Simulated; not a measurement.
Geometry relaxation of W₂₄HN₃₂ (part 1 of 3)

- system: W₂₄HN₃₂ (defect cell, 57 atoms in the cell)
- method: DFT PBE, scalar-relativistic, plane waves, PAW, spin-polarised

The structure derives from an entry of the Crystallography Open Database.

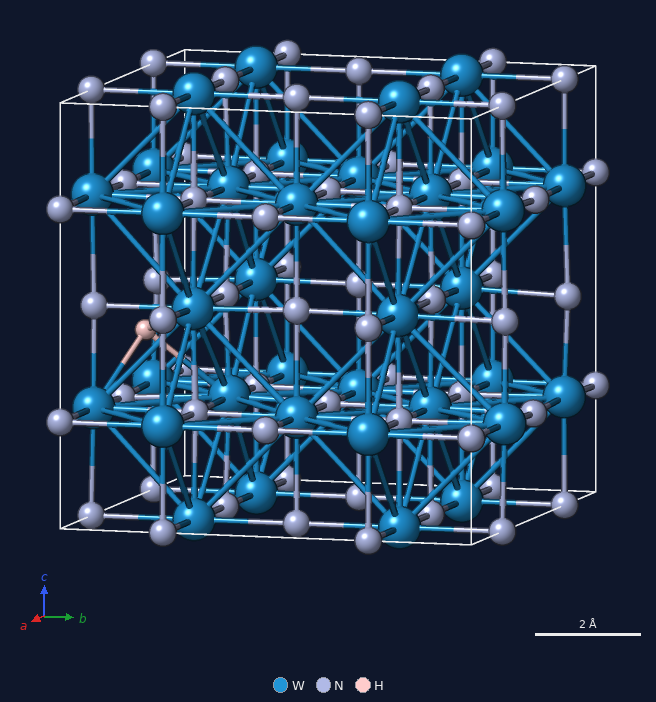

*The structure as given in the input (ball-and-stick view of the cell of the calculation, seen slightly off an axis).*

## Input file
```yaml
crystal:
  lattice:
    - [8.244, 0.0, 0.0]
    - [0.0, 8.244, 0.0]
    - [0.0, 0.0, 8.244]
  atoms:
    - { symbol: W, position: [0.25, 0.25, 0.0] }
    - { symbol: W, position: [0.2513415105, 0.2499656512, 0.5016423732] }
    - { symbol: W, position: [0.25, 0.75, 0.0] }
    - { symbol: W, position: [0.25, 0.75, 0.5] }
    - { symbol: W, position: [0.75, 0.25, 0.0] }
    - { symbol: W, position: [0.7499344506, 0.2480302547, 0.4954606775] }
    - { symbol: W, position: [0.75, 0.75, 0.0] }
    - { symbol: W, position: [0.7488611414, 0.7457741455, 0.4976934584] }
    - { symbol: W, position: [0.0, 0.25, 0.25] }
    - { symbol: W, position: [0.0, 0.25, 0.75] }
    - { symbol: W, position: [0.0, 0.75, 0.25] }
    - { symbol: W, position: [0.0, 0.75, 0.75] }
    - { symbol: W, position: [0.4954408969, 0.2588345754, 0.2579978369] }
    - { symbol: W, position: [0.4976223902, 0.2577797036, 0.7495321548] }
    - { symbol: W, position: [0.5000839468, 0.7489261378, 0.2497384895] }
    - { symbol: W, position: [0.5, 0.75, 0.75] }
    - { symbol: W, position: [0.2539839893, 0.0002268847, 0.2546158169] }
    - { symbol: W, position: [0.25, 0.0, 0.75] }
    - { symbol: W, position: [0.25, 0.5, 0.25] }
    - { symbol: W, position: [0.25, 0.5, 0.75] }
    - { symbol: W, position: [0.7511456156, 0.0061588388, 0.2533864346] }
    - { symbol: W, position: [0.7514515158, 0.0027807985, 0.754277961] }
    - { symbol: W, position: [0.75, 0.5, 0.25] }
    - { symbol: W, position: [0.75, 0.5, 0.75] }
    - { symbol: "N", position: [0.25, 0.25, 0.25] }
    - { symbol: "N", position: [0.25, 0.25, 0.75] }
    - { symbol: "N", position: [0.25, 0.75, 0.25] }
    - { symbol: "N", position: [0.25, 0.75, 0.75] }
    - { symbol: "N", position: [0.7479717213, 0.25257881, 0.2504273217] }
    - { symbol: "N", position: [0.75, 0.25, 0.75] }
    - { symbol: "N", position: [0.75, 0.75, 0.25] }
    - { symbol: "N", position: [0.75, 0.75, 0.75] }
    - { symbol: "N", position: [0.25, 0.0, 0.0] }
    - { symbol: "N", position: [0.2573447884, 0.0102846281, 0.49171573] }
    - { symbol: "N", position: [0.25, 0.5, 0.0] }
    - { symbol: "N", position: [0.25, 0.5, 0.5] }
    - { symbol: "N", position: [0.75, 0.0, 0.0] }
    - { symbol: "N", position: [0.7463525288, 0.0060125767, 0.4928080191], spin: 0.5 }
    - { symbol: "N", position: [0.75, 0.5, 0.0] }
    - { symbol: "N", position: [0.75, 0.5, 0.5] }
    - { symbol: "N", position: [0.0, 0.25, 0.0] }
    - { symbol: "N", position: [0.0, 0.25, 0.5] }
    - { symbol: "N", position: [0.0, 0.75, 0.0] }
    - { symbol: "N", position: [0.0, 0.75, 0.5] }
    - { symbol: "N", position: [0.5, 0.25, 0.0] }
    - { symbol: "N", position: [0.5007979925, 0.2507265873, 0.4969169911], spin: 0.5 }
    - { symbol: "N", position: [0.5, 0.75, 0.0] }
    - { symbol: "N", position: [0.5029688061, 0.7538113531, 0.5043046287] }
    - { symbol: "N", position: [0.0, 0.0, 0.25] }
    - { symbol: "N", position: [0.0, 0.0, 0.75] }
    - { symbol: "N", position: [0.0, 0.5, 0.25] }
    - { symbol: "N", position: [0.0, 0.5, 0.75] }
    - { symbol: "N", position: [0.4999813952, -0.0004873213, 0.246230196], spin: 0.5 }
    - { symbol: "N", position: [0.4989047888, 0.004268927, 0.7482064662] }
    - { symbol: "N", position: [0.5, 0.5, 0.25] }
    - { symbol: "N", position: [0.5, 0.5, 0.75] }
    - { symbol: H, position: [0.5820384573, 0.0809964363, 0.4183561235], spin: 0.5 }
magnetization:
  spin_polarized: true
basis:
  ecutwfc: 420
  fft_grid_basis: typed
kpoints:
  mp_grid: { grid: [2, 2, 2] }
hamiltonian:
  xc: pbe
  pseudopotentials: { kind: paw }
scf:
  occupations: { method: gaussian, width: 0.05 }
output:
  forces: true
  stress: false
  eigenvalues: false
  bader: false
  write_density: false
  volumetric_format: npy
  populations: true
relax:
  adjacent_minimum: "off"
  max_steps: 30
  f_tol: 0.05
```

Machine: 8 threads of Arm Neoverse N1, 98 GiB of memory available, shared host.

Launched with:
```bash
dft run input.yaml --threads 8 --pin off --max-ram 16384MiB --backend cpu --events-out ev --progress --plain --runs-dir out
```

## Output
```
settings of this run that can trade accuracy for cost: output.eigenvalues: false. Do not mix this run's numbers with those of runs without the same settings; the input reference describes each key
Engine: dft, aarch64-unknown-linux-gnu
Pseudopotentials: kind: paw
Pseudopotential: W, paw, valence charge 14, recommended cutoff 420 eV (normal), W.paw
Pseudopotential: N, paw, valence charge 5, recommended cutoff 420 eV (normal), N.paw
Pseudopotential: H, paw, valence charge 1, recommended cutoff 420 eV (normal), H.paw
Functional definition: PBE
  parameter kappa = 0.804
  parameter beta = 0.06672455060314922
  exchange = pbe_x(kappa = kappa, mu = beta*pi^2/3)
  correlation = pbe_c(beta = beta)
Crystal: 57 atoms, lattice volume = 560.291 Å³
Basis set: ecut = 420 eV, 11019 PW (Γ), exchange–correlation on 120×120×120 points (8 copies of the dense FFT grid, shifted against one another)
Bands: 307, of which v1, the nominal top of the filled ones, is band 249 counted from 1 (248 counted from 0)
Symmetry: 1 space group operations
Space group: P1 (ITA 1), of the structure as read, at distance tolerance 8.2e-5 Å
Magnetic group: BNS 1.1 (UNI 1), of the structure as read, at distance tolerance 8.2e-5 Å
k-points: 8
Non-local potential: W, projectors of the file, l = 0: 3, l = 1: 2, l = 2: 2, l = 3: 1
Non-local potential: N, projectors of the file, l = 0: 2, l = 1: 2, l = 2: 1
Non-local potential: H, projectors of the file, l = 0: 2, l = 1: 1
PAW form: soft (Blöchl's): semilocal exchange-correlation on the pseudo side does not see the compensation charge
PAW one-centre angular grid: W, 590 points (default); XC on 64 Gauss nodes
PAW one-centre angular grid: N, 110 points (default); XC on 64 Gauss nodes
PAW one-centre angular grid: H, 110 points (default); XC on 64 Gauss nodes
Initial density: superposition of atomic densities (chi_scale 0.1, normalization cell, long waves kept (reshape's long-wave potential 0.02 eV rms))
Starting moments: Σ|m| = 2 μB on 4 of 57 sites
Initial wavefunctions: pseudopotential atomic-orbital guess
Functional: x = pbe(κ = 0.804, μ = 0.2195149727645171), c = pbe(β = 0.06672455060314922)
SCF iter   1: F=—  HF=-261559.778993 eV  |F-HF|=—  |Δ(HF+E_count)|=         —  Δρ=8.07e-2 (↑7.99e-2 ↓8.07e-2)  dr2=1.69e2  dr2_m=2.82e-1  M=0.839 μB ∫|m|=0.909 μB  β_m=0.30  ethr=3.10e-3  ⟨swp⟩=7.0  Hψ=18509  notcnv=0  defer=125
Mixer restart at iter 1: flushing history
preconditioner: auto → Kerker (q_TF=auto, 2.674 Å⁻¹)  [metal: Δε(μ)=0.006 eV  Ē_g=10.901 eV  σ=0.050 eV  W_gap=0.07  n_scr=178 (ndim 8)  ℏωp=27.4 eV  f_vac=0.000  D(μ)=53.54/eV (n_scr^D=690)]
spin=Collinear: Kerker preconditioning applied to the charge; magnetization (m = ρ↑ − ρ↓) channel mixes plain (no charge-response kernel on spin).
SCF iter   2: F=—  HF=-261533.733095 eV  |F-HF|=—  |Δ(HF+E_count)|=    2.60e1  Δρ=4.02e-2 (↑3.88e-2 ↓4.02e-2)  dr2=4.00e1  dr2_m=1.80e-1  M=0.596 μB ∫|m|=0.691 μB  β_m=0.43  ethr=3.10e-3  ⟨swp⟩=3.0  Hψ=8587  notcnv=0  defer=658
SCF iter   3: F=—  HF=-261531.488735 eV  |F-HF|=—  |Δ(HF+E_count)|=    2.24e0  Δρ=1.58e-2 (↑1.44e-2 ↓1.58e-2)  dr2=3.14e0  dr2_m=5.49e-2  M=0.375 μB ∫|m|=0.441 μB  β_m=0.72  ethr=3.10e-3  ⟨swp⟩=3.0  Hψ=8436  notcnv=0  defer=673
SCF iter   4: F=—  HF=-261532.967042 eV  |F-HF|=—  |Δ(HF+E_count)|=    1.48e0  Δρ=6.46e-3 (↑6.36e-3 ↓6.46e-3)  dr2=1.97e0  dr2_m=6.38e-3  M=0.277 μB ∫|m|=0.298 μB  β_m=0.75  ethr=6.32e-4  ⟨swp⟩=2.8  Hψ=8326  notcnv=0  defer=658
SCF iter   5: F=—  HF=-261532.851893 eV  |F-HF|=—  |Δ(HF+E_count)|=   1.15e-1  Δρ=3.23e-3 (↑3.23e-3 ↓3.11e-3)  dr2=6.57e-1  dr2_m=5.97e-4  M=0.206 μB ∫|m|=0.217 μB  β_m=0.73  ethr=3.96e-4  ⟨swp⟩=2.4  Hψ=6943  notcnv=0  defer=658
SCF iter   6: F=—  HF=-261532.846135 eV  |F-HF|=—  |Δ(HF+E_count)|=   5.76e-3  Δρ=1.37e-3 (↑1.37e-3 ↓1.29e-3)  dr2=6.32e-2  dr2_m=8.24e-5  M=0.179 μB ∫|m|=0.182 μB  β_m=0.81  ethr=1.32e-4  ⟨swp⟩=1.9  Hψ=5245  notcnv=0  defer=658
SCF iter   7: F=—  HF=-261532.874565 eV  |F-HF|=—  |Δ(HF+E_count)|=         —  Δρ=7.98e-4 (↑7.90e-4 ↓7.98e-4)  dr2=3.87e-2  dr2_m=1.60e-5  M=0.145 μB ∫|m|=0.146 μB  β_m=0.81  ethr=1.27e-5  ⟨swp⟩=2.0  Hψ=7339  notcnv=0  defer=658
Mixer restart at iter 7: flushing history
SCF iter   8: F=—  HF=-261532.886167 eV  |F-HF|=—  |Δ(HF+E_count)|=   1.16e-2  Δρ=7.78e-4 (↑7.78e-4 ↓7.67e-4)  dr2=4.83e-2  dr2_m=8.12e-6  M=0.129 μB ∫|m|=0.129 μB  β_m=0.81  ethr=7.78e-6  ⟨swp⟩=2.1  Hψ=6857  notcnv=0  defer=656
SCF iter   9: F=—  HF=-261532.884557 eV  |F-HF|=—  |Δ(HF+E_count)|=   1.61e-3  Δρ=3.00e-4 (↑2.82e-4 ↓3.00e-4)  dr2=6.64e-3  dr2_m=6.79e-6  M=0.117 μB ∫|m|=0.118 μB  β_m=0.91  ethr=7.78e-6  ⟨swp⟩=1.6  Hψ=5142  notcnv=0  defer=656
SCF iter  10: F=—  HF=-261532.885983 eV  |F-HF|=—  |Δ(HF+E_count)|=   1.43e-3  Δρ=3.64e-4 (↑3.64e-4 ↓3.55e-4)  dr2=9.52e-3  dr2_m=4.15e-6  M=0.097 μB ∫|m|=0.098 μB  β_m=0.73  ethr=1.34e-6  ⟨swp⟩=2.0  Hψ=6721  notcnv=0  defer=656
SCF iter  11: F=—  HF=-261532.885903 eV  |F-HF|=—  |Δ(HF+E_count)|=   8.01e-5  Δρ=9.45e-5 (↑9.24e-5 ↓9.45e-5)  dr2=3.56e-4  dr2_m=2.46e-6  M=0.077 μB ∫|m|=0.077 μB  β_m=0.76  ethr=1.34e-6  ⟨swp⟩=2.0  Hψ=6282  notcnv=0  defer=656
SCF iter  12: F=—  HF=-261532.885939 eV  |F-HF|=—  |Δ(HF+E_count)|=   3.61e-5  Δρ=5.44e-5 (↑5.44e-5 ↓4.74e-5)  dr2=1.57e-4  dr2_m=1.79e-6  M=0.066 μB ∫|m|=0.066 μB  β_m=0.73  ethr=7.15e-8  ⟨swp⟩=2.2  Hψ=6719  notcnv=0  defer=656
SCF iter  13: F=—  HF=-261532.885946 eV  |F-HF|=—  |Δ(HF+E_count)|=   6.96e-6  Δρ=2.90e-5 (↑2.90e-5 ↓2.75e-5)  dr2=2.44e-5  dr2_m=1.35e-6  M=0.057 μB ∫|m|=0.058 μB  β_m=0.70  ethr=1.26e-8  ⟨swp⟩=2.7  Hψ=13583  notcnv=0
SCF iter  14: F=—  HF=-261532.885947 eV  |F-HF|=—  |Δ(HF+E_count)|=   1.01e-6  Δρ=1.71e-5 (↑1.67e-5 ↓1.71e-5)  dr2=3.94e-6  dr2_m=1.07e-6  M=0.051 μB ∫|m|=0.051 μB  β_m=0.85  ethr=4.91e-9  ⟨swp⟩=3.0  Hψ=9782  notcnv=0
SCF iter  15: F=—  HF=-261532.885950 eV  |F-HF|=—  |Δ(HF+E_count)|=   2.27e-6  Δρ=1.51e-5 (↑1.51e-5 ↓1.27e-5)  dr2=3.05e-6  dr2_m=7.39e-7  M=0.042 μB ∫|m|=0.043 μB  β_m=0.93  ethr=7.92e-10  ⟨swp⟩=2.1  Hψ=8963  notcnv=0
SCF iter  16: F=—  HF=-261532.885951 eV  |F-HF|=—  |Δ(HF+E_count)|=   1.68e-6  Δρ=1.18e-5 (↑1.11e-5 ↓1.18e-5)  dr2=2.48e-6  dr2_m=4.60e-7  M=0.034 μB ∫|m|=0.034 μB  β_m=0.95  ethr=6.14e-10  ⟨swp⟩=2.0  Hψ=8935  notcnv=0
SCF iter  17: F=-261532.885949 eV  HF=-261532.885953 eV  |F-HF|=3.85e-6  |Δ(HF+E_count)|=   1.68e-6  Δρ=1.04e-5 (↑1.04e-5 ↓9.84e-6)  dr2=4.31e-6  dr2_m=2.02e-7  M=0.022 μB ∫|m|=0.022 μB  ethr=4.98e-10  ⟨swp⟩=2.4  Hψ=9160  notcnv=0
WARN: the starting moments were not kept: the SCF closed with an absolute magnetisation of 2.2e-2 μB, where they sum to 2 μB in size (4 sites). That is at most 0.1 of that sum. Measured as dr2_m measures the in/out step, that magnetisation stands 8.4e-6 eV from none, at or under the dr2_threshold of 6.3e-5 eV: it is no larger than a step whose dr2_m would equal this threshold. The system may hold no moment; this SCF shows only that its start led to no more than that. To try another start: raise the starting moments (crystal.atoms[].spin, magnetization.per_species, magnetization.initial_magnetization, or on a non-collinear deck that types none of these the spinor_matrix: blocks that start its atoms; where the total moment is fixed, keep their sum and leave initial_magnetization as it is; typed ones take the place of any that the run laid by itself, positive ones on a crystal's lanthanoids without a Hubbard term where scf.initial_density.shell_occupations: [] is typed) or, if the notice of its spin-set hold's release reads "site moments contracting" or "site moments show no strong build", lengthen the hold (scf.mixing.spin_hold: { on: { confirm: 4 } }). Each may lead to a state that holds a moment. A second SCF, from the converged charge density, with the starting moments and any scf.initial_density.shell_occupations laid on it anew, would have followed, and was not run: the deck does not ask for one (magnetization.retry_lost_moments is false, the default). To let it run, set magnetization.retry_lost_moments: true and run the deck again, where that key's refused combinations let it; where memory then withholds it, that run's warning says so.
SCF 1 converged in 17 iterations: F = -261532.885949 eV  dr2 = 4.31e-6
  greatest PAW one-centre occupation: 1.000 electrons in one spin orbital (limit 2), on the W atom at site 10 (counted from 0), in its partial waves of l = 0
relax step   1: F+E_penalty+E_count = -261532.88594916 eV  Δ(F+E_penalty+E_count) = +0.000e0 eV  max|allowed force component| = 2.397e0 eV/Å  Δτ_max = 0.0000 Å  (17 SCF iters, dr2 threshold 6.25e-5 eV, accepted)
Initial density: handed on by an earlier stage of this run
Starting moments: Σ|m| = 2 μB on 4 of 57 sites; this step starts from the density that it was given
Initial wavefunctions: those handed on with the density
iter 1 solved again at ethr=3.09e-4 eV; its pass at ethr=3.10e-3 eV (dr2=1.54e0 eV) is discarded
SCF iter   1: F=—  HF=-261535.897073 eV  |F-HF|=—  |Δ(HF+E_count)|=         —  Δρ=6.99e-3 (↑6.58e-3 ↓6.99e-3)  dr2=1.58e0  dr2_m=1.29e-2  M=0.009 μB ∫|m|=0.070 μB  β_m=0.30  ethr=3.09e-4  ⟨swp⟩=1.6  Hψ=16030  notcnv=0  defer=667
preconditioner: auto → Kerker (q_TF=auto, 2.674 Å⁻¹)  [metal: Δε(μ)=0.004 eV  Ē_g=9.781 eV  σ=0.050 eV  W_gap=0.04  n_scr=178 (ndim 8)  ℏωp=27.4 eV  f_vac=0.015  D(μ)=24.26/eV (n_scr^D=202)]
spin=Collinear: Kerker preconditioning applied to the charge; magnetization (m = ρ↑ − ρ↓) channel mixes plain (no charge-response kernel on spin).
SCF iter   2: F=—  HF=-261535.804461 eV  |F-HF|=—  |Δ(HF+E_count)|=   9.26e-2  Δρ=4.99e-3 (↑4.68e-3 ↓4.99e-3)  dr2=5.82e-1  dr2_m=7.23e-3  M=0.008 μB ∫|m|=0.053 μB  β_m=0.58  ethr=3.09e-4  ⟨swp⟩=1.3  Hψ=4932  notcnv=0  defer=710
SCF iter   3: F=—  HF=-261535.734507 eV  |F-HF|=—  |Δ(HF+E_count)|=   7.00e-2  Δρ=1.40e-3 (↑1.36e-3 ↓1.40e-3)  dr2=5.57e-2  dr2_m=4.76e-4  M=0.004 μB ∫|m|=0.018 μB  β_m=0.66  ethr=1.17e-4  ⟨swp⟩=2.0  Hψ=6964  notcnv=0  defer=715
SCF iter   4: F=—  HF=-261535.727478 eV  |F-HF|=—  |Δ(HF+E_count)|=   7.03e-3  Δρ=3.69e-4 (↑3.69e-4 ↓3.68e-4)  dr2=5.61e-3  dr2_m=4.80e-6  M=0.002 μB ∫|m|=0.006 μB  β_m=0.69  ethr=1.12e-5  ⟨swp⟩=2.0  Hψ=7138  notcnv=0  defer=715
SCF iter   5: F=—  HF=-261535.726994 eV  |F-HF|=—  |Δ(HF+E_count)|=   4.84e-4  Δρ=1.85e-4 (↑1.83e-4 ↓1.85e-4)  dr2=1.15e-3  dr2_m=4.56e-6  M=0.002 μB ∫|m|=0.004 μB  β_m=0.85  ethr=1.13e-6  ⟨swp⟩=2.0  Hψ=6765  notcnv=0  defer=715
SCF iter   6: F=—  HF=-261535.726929 eV  |F-HF|=—  |Δ(HF+E_count)|=   6.55e-5  Δρ=8.61e-5 (↑8.56e-5 ↓8.61e-5)  dr2=5.97e-4  dr2_m=2.31e-7  M=0.001 μB ∫|m|=0.002 μB  β_m=0.78  ethr=2.31e-7  ⟨swp⟩=2.0  Hψ=6554  notcnv=0  defer=715
SCF iter   7: F=-261535.726857 eV  HF=-261535.726901 eV  |F-HF|=4.42e-5  |Δ(HF+E_count)|=   2.77e-5  Δρ=3.56e-5 (↑3.56e-5 ↓3.55e-5)  dr2=7.27e-5  dr2_m=3.54e-8  M=0.001 μB ∫|m|=0.001 μB  ethr=2.01e-8  ⟨swp⟩=3.0  Hψ=15803  notcnv=0
the starting moments were not kept: the SCF closed with an absolute magnetisation of 1.0e-3 μB, where they sum to 2 μB in size (4 sites). That is at most 0.1 of that sum. Measured as dr2_m measures the in/out step, that magnetisation stands 2.0e-8 eV from none, at or under the dr2_threshold of 1.0e-4 eV: it is no larger than a step whose dr2_m would equal this threshold.
SCF 2 converged in 7 iterations: F = -261535.726857 eV  dr2 = 7.27e-5
  greatest PAW one-centre occupation: 1.000 electrons in one spin orbital (limit 2), on the W atom at site 0 (counted from 0), in its partial waves of l = 0
```

Timing: the run behind this (57 atoms in its input) needed 15 min of wall time on 8 threads of Arm Neoverse N1. The machine was shared with other jobs. The program was a development build.
